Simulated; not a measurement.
# Run report: Cl, single-point calculation

The run: single-point calculation of Cl (Cmce, 4 atoms in the cell). Method and program: DFT, revPBE, plane waves, PAW, no spin polarisation.

The structure derives from an entry of the Crystallography Open Database. Figures and captions count atoms from 1; the log counts them from 0 in places.

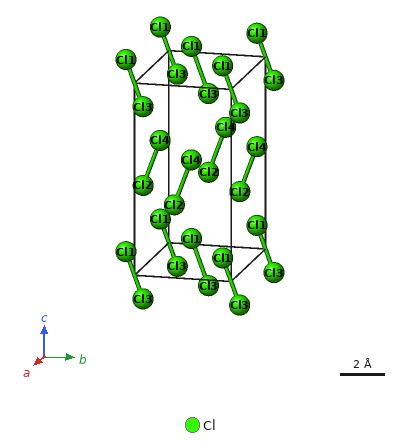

*The structure as given in the input (ball-and-stick view of the cell 2 times as large as that of the calculation, set on its symmetry axes, seen slightly off an axis; atoms are numbered from 1 in the order of the input).*

Key numbers:

```csv
quantity,value
outcome,converged
space group (tolerance 0.01 Å),Cmce (64)
electrons treated,28
free energy,−4327.8715 eV
Fermi energy,−0.218 eV
gap on the k-point mesh,0.73 eV
pressure,−3.38 GPa
largest force (length of the vector),2.123 eV/Å
hardware,"1 thread of an x86-64 CPU, shared host"
wall time,27 s
peak memory,0.43 GiB
```

Notes:

Settings chosen away from the usual ones: scf.occupations.method set to fermi_dirac (from gaussian); scf.occupations.width set to 0.2 (from 0.02); hamiltonian.xc set to revpbe (from pbesol); basis.ecutwfc removed. These settings are looser than, or depart from, a standard set-up, so the numbers are not reference values for this system.

The input:
```yaml
crystal:
  lattice:
    - [3.1288296, -2.2970752, 0.0]
    - [3.1288296, 2.2970752, 0.0]
    - [0.0, 0.0, 9.1203616]
  atoms:
    - { symbol: Cl, position: [0.0879618746, 0.9120381254, 0.1199046753] }
    - { symbol: Cl, position: [0.5879618746, 0.4120381254, 0.3800953247] }
    - { symbol: Cl, position: [0.9120381254, 0.0879618746, 0.8800953247] }
    - { symbol: Cl, position: [0.4120381254, 0.5879618746, 0.6199046753] }
kpoints:
  mp_grid: { grid: [8, 8, 4] }
hamiltonian:
  xc: revpbe
scf:
  occupations: { method: fermi_dirac, width: 0.2 }
output:
  forces: true
  eigenvalues: true
  stress: true
```

Launched with:
```bash
dft run input.yaml --threads 1 --pin off --max-ram 1331MiB --backend cpu --events-out ev --progress --plain --runs-dir out
```

The program's output:
```
band count auto-derived: 19, from the close of a first SCF at 18 (N_el = 28.0; filled up to band 14; 18 by the electrons, moments and atoms)
Engine: dft, x86_64-unknown-linux-gnu
Pseudopotentials: kind: paw
Pseudopotential: Cl, paw, valence charge 7, recommended cutoff 420 eV (normal), Cl.paw
Functional definition: revPBE
  parameter kappa = 1.245
  parameter beta = 0.06672455060314922
  exchange = pbe_x(kappa = kappa, mu = beta*pi^2/3)
  correlation = pbe_c(beta = beta)
Crystal: 4 atoms, lattice volume = 131.099 Å³
Basis set: ecut = 420 eV, 2579 PW (Γ), exchange–correlation on 54×54×128 points (8 copies of the dense FFT grid, shifted against one another)
Bands: 18, of which v1, the nominal top of the filled ones, is band 14 counted from 1 (13 counted from 0)
Symmetry: 8 space group operations
Space group: Cmce (ITA 64), of the structure as read, at distance tolerance 5.1e-5 Å
k-points: 63 of 256
Non-local potential: Cl, projectors of the file, l = 0: 2, l = 1: 2, l = 2: 2
PAW form: soft (Blöchl's): semilocal exchange-correlation on the pseudo side does not see the compensation charge
PAW frozen core: Cl, regenerated for the run's functional, and the local potential with it (the file was generated under x = pbe(κ = 0.804, μ = 0.2195149727645171), c = pbe(β = 0.06672455060314922))
PAW one-centre angular grid: Cl, 110 points (default); XC on 64 Gauss nodes
Initial density: superposition of atomic densities (neutral atoms: chi_scale 0, normalization atom), corrected by the library's trained network
Initial wavefunctions: pseudopotential atomic-orbital guess
Functional: x = revpbe(κ = 1.245, μ = 0.2195149727645171), c = pbe(β = 0.06672455060314922)
SCF iter   1: F=—  HF=-4327.872384 eV  |F-HF|=—  |Δ(HF+E_count)|=         —  Δρ=2.81e-3  dr2=9.95e-3  ethr=1.77e-3  ⟨swp⟩=7.0  Hψ=6073  notcnv=0
preconditioner: auto → LDOS  [insulator: Δε(μ)=0.721 eV  Ē_g=10.302 eV  σ=0.200 eV  W_gap=0.67  n_scr=20 (ndim 8)  ℏωp=17.2 eV  f_vac=0.064  D(μ)=1.21/eV (n_scr^D=2)  ε∞_Penn≈3.8  β→1.0]
SCF iter   2: F=—  HF=-4327.872613 eV  |F-HF|=—  |Δ(HF+E_count)|=   2.29e-4  Δρ=1.50e-3  dr2=3.69e-3  ethr=3.55e-5  ⟨swp⟩=2.0  Hψ=2456  notcnv=0
SCF iter   3: F=—  HF=-4327.871743 eV  |F-HF|=—  |Δ(HF+E_count)|=   8.71e-4  Δρ=5.93e-4  dr2=7.16e-4  ethr=1.32e-5  ⟨swp⟩=2.0  Hψ=1776  notcnv=0
SCF iter   4: F=—  HF=-4327.871534 eV  |F-HF|=—  |Δ(HF+E_count)|=   2.09e-4  Δρ=9.64e-5  dr2=1.90e-5  ethr=2.56e-6  ⟨swp⟩=2.0  Hψ=1764  notcnv=0
SCF iter   5: F=—  HF=-4327.871526 eV  |F-HF|=—  |Δ(HF+E_count)|=   8.21e-6  Δρ=2.14e-5  dr2=7.40e-7  ethr=6.77e-8  ⟨swp⟩=2.0  Hψ=1827  notcnv=0
SCF iter   6: F=-4327.871526 eV  HF=-4327.871526 eV  |F-HF|=1.84e-8  |Δ(HF+E_count)|=   7.29e-8  Δρ=4.12e-6  dr2=1.34e-8  ethr=3.57e-10  ⟨swp⟩=7.0  Hψ=5880  notcnv=0
SCF 1, on 18 bands, converged in 6 iterations: F = -4327.871526 eV; the run's SCF on all bands comes behind
  greatest PAW one-centre occupation: 0.920 electrons in one spin orbital (limit 2), on the Cl atom at site 3 (counted from 0), in its partial waves of l = 0
The result of the SCF on 18 bands, without a stress, told ahead of the SCF on all bands, whose result is the run's:
SCF converged after 6 iterations
Free energy (F): -4327.871526 eV
Harris-Foulkes:  -4327.871526 eV  (|F-HF|=1.84e-8)
Internal energy: -4327.657072 eV  (E = F + TS)
E sigma→0 (E₀):  -4327.764299 eV
Entropy (-TS):   -0.214453 eV (-53.613 meV/atom)
Fermi energy:    -0.218397 eV
--- Per-component energies (eV) ---
  E_band       = -162.675996
  E_kinetic    = 629.933844
  E_local      = -1126.783459  (includes V_loc(G=0)·N_el)
  E_nonlocal   = 112.336099
  E_hartree    = 341.929687
  E_xc         = -422.283642
  E_vxc        = -478.079510  (∫ρ·V_xc dr)
  E_paw        = -2644.584942  (= ΣΔE_a)
  E_vpaw       = 16.057709  (= ΣTr[D̂ρ^β])
  E_aug_tail   = 0.000362  (compensation charges beyond the density's cutoff)
  E_ewald      = -1218.080419
  E_core_change = -0.124602  (= ΣΔE_core)
  E_smearing   = -0.214453  (= −TS)
  E_closure    = 0.000000  (closes the sum)
  Σ components = -4327.871526   (vs F -4327.871526, Δ=0.00e0)
--- Forces (eV/Å), atoms counted from 1 ---
  atom   1  Cl     0.00000000     0.72232868    -1.99594562
  atom   2  Cl     0.00000000     0.72232868     1.99594562
  atom   3  Cl    -0.00000000    -0.72232868     1.99594562
  atom   4  Cl    -0.00000000    -0.72232868    -1.99594562
  max |Σ_I F_I| component: 2.22e-16 eV/Å
--- Band table (eV; the first three rows and the last of 63) ---
  k-point 0: bands = ["-15.5547", "-15.2575", "-13.7023", "-13.1754", "-4.9665", "-4.0072", "-2.4557", "-2.0715", "-1.9503", "-1.8925", "-1.4247", "-0.8329", "-0.7425", "-0.7192", "0.0064", "0.8986", "6.6413", "7.0720"]
  k-point 1: bands = ["-15.5188", "-15.3111", "-13.6168", "-13.2468", "-4.8460", "-4.1780", "-2.3971", "-2.1008", "-1.9423", "-1.9015", "-1.3471", "-0.8245", "-0.8192", "-0.7553", "0.1565", "0.7764", "6.7792", "7.1079"]
  k-point 2: bands = ["-15.4233", "-15.4233", "-13.4251", "-13.4251", "-4.5348", "-4.5348", "-2.2461", "-2.2461", "-1.9224", "-1.9224", "-1.0881", "-1.0881", "-0.7868", "-0.7868", "0.4785", "0.4785", "7.0346", "7.0346"]
  k-point 62: bands = ["-15.2299", "-15.2299", "-13.2996", "-13.2996", "-4.4342", "-4.4342", "-3.1500", "-3.1500", "-2.6805", "-2.6805", "-1.4382", "-1.4382", "-1.3129", "-1.3129", "0.4699", "0.4699", "8.4296", "8.4296"]
Bands: 19, of which v1, the nominal top of the filled ones, is band 14 counted from 1 (13 counted from 0)
Initial density: handed on by an earlier stage of this run
iter 1 solved again at ethr=9.05e-8 eV; its pass at ethr=3.10e-3 eV (dr2=2.53e-5 eV) is discarded
SCF iter   1: F=—  HF=-4327.871526 eV  |F-HF|=—  |Δ(HF+E_count)|=         —  Δρ=4.06e-6  dr2=1.32e-8  ethr=9.05e-8  ⟨swp⟩=3.0  Hψ=9893  notcnv=0
preconditioner: auto → LDOS  [insulator: Δε(μ)=0.726 eV  Ē_g=11.289 eV  σ=0.200 eV  W_gap=0.68  n_scr=20 (ndim 8)  ℏωp=17.2 eV  f_vac=0.076  D(μ)=1.17/eV (n_scr^D=2)  ε∞_Penn≈3.3  β→1.0]
SCF iter   2: F=-4327.871526 eV  HF=-4327.871526 eV  |F-HF|=3.52e-9  |Δ(HF+E_count)|=   3.19e-8  Δρ=1.98e-6  dr2=5.46e-9  ethr=4.70e-11  ⟨swp⟩=7.8  Hψ=5890  notcnv=0
SCF 2 converged in 2 iterations: F = -4327.871526 eV  dr2 = 5.46e-9
```

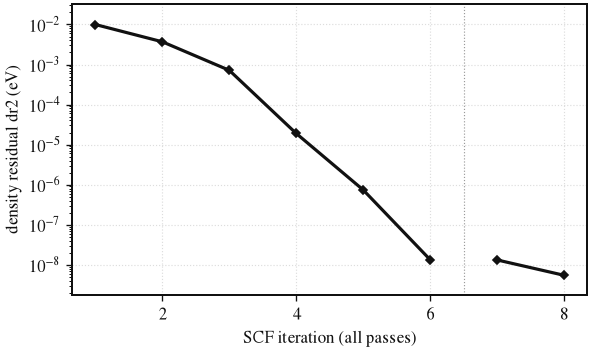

*Convergence of the self-consistent field: density residual dr2 against the SCF iteration. The dotted line parts a first SCF on fewer bands from the closing SCF on all bands, which starts from the first one's density.*

The passes take 6 and 2 iterations.

```
SCF converged after 8 iterations (6 of them on 18 bands)
Free energy (F): -4327.871526 eV
Harris-Foulkes:  -4327.871526 eV  (|F-HF|=3.52e-9)
Internal energy: -4327.657074 eV  (E = F + TS)
E sigma→0 (E₀):  -4327.764300 eV
Entropy (-TS):   -0.214452 eV (-53.613 meV/atom)
Fermi energy:    -0.218391 eV
--- Per-component energies (eV) ---
  E_band       = -162.675800
  E_kinetic    = 629.933890
  E_local      = -1126.783232  (includes V_loc(G=0)·N_el)
  E_nonlocal   = 112.336090
  E_hartree    = 341.929453
  E_xc         = -422.283646
  E_vxc        = -478.079515  (∫ρ·V_xc dr)
  E_paw        = -2644.584970  (= ΣΔE_a)
  E_vpaw       = 16.057587  (= ΣTr[D̂ρ^β])
  E_aug_tail   = 0.000362  (compensation charges beyond the density's cutoff)
  E_ewald      = -1218.080419
  E_core_change = -0.124602  (= ΣΔE_core)
  E_smearing   = -0.214452  (= −TS)
  E_closure    = -0.000000  (closes the sum)
  Σ components = -4327.871526   (vs F -4327.871526, Δ=0.00e0)
--- Forces (eV/Å), atoms counted from 1 ---
  atom   1  Cl     0.00000000     0.72232671    -1.99587818
  atom   2  Cl     0.00000000     0.72232671     1.99587818
  atom   3  Cl    -0.00000000    -0.72232671     1.99587818
  atom   4  Cl    -0.00000000    -0.72232671    -1.99587818
  max |Σ_I F_I| component: 1.11e-16 eV/Å
--- Stress (GPa, compression-positive) ---
        1.970478       0.000000       0.000000
        0.000000      -1.095314       0.000000
        0.000000       0.000000     -11.013581
  P = ⅓ Tr σ = -3.3795 GPa (-33.795 kbar)
--- Band table (eV; the first three rows and the last of 63) ---
  k-point 0: bands = ["-15.5547", "-15.2575", "-13.7024", "-13.1754", "-4.9665", "-4.0072", "-2.4556", "-2.0715", "-1.9503", "-1.8925", "-1.4247", "-0.8329", "-0.7425", "-0.7192", "0.0064", "0.8986", "6.6413", "7.0721", "8.9238"]
  k-point 1: bands = ["-15.5187", "-15.3110", "-13.6168", "-13.2468", "-4.8460", "-4.1780", "-2.3971", "-2.1007", "-1.9423", "-1.9015", "-1.3471", "-0.8245", "-0.8192", "-0.7553", "0.1566", "0.7764", "6.7793", "7.1079", "8.9747"]
  k-point 2: bands = ["-15.4233", "-15.4233", "-13.4252", "-13.4252", "-4.5348", "-4.5348", "-2.2461", "-2.2461", "-1.9224", "-1.9224", "-1.0881", "-1.0881", "-0.7868", "-0.7868", "0.4785", "0.4785", "7.0346", "7.0346", "8.9923"]
  k-point 62: bands = ["-15.2299", "-15.2299", "-13.2996", "-13.2996", "-4.4342", "-4.4342", "-3.1500", "-3.1500", "-2.6805", "-2.6805", "-1.4382", "-1.4382", "-1.3129", "-1.3129", "0.4699", "0.4699", "8.4296", "8.4296", "9.5534"]
```
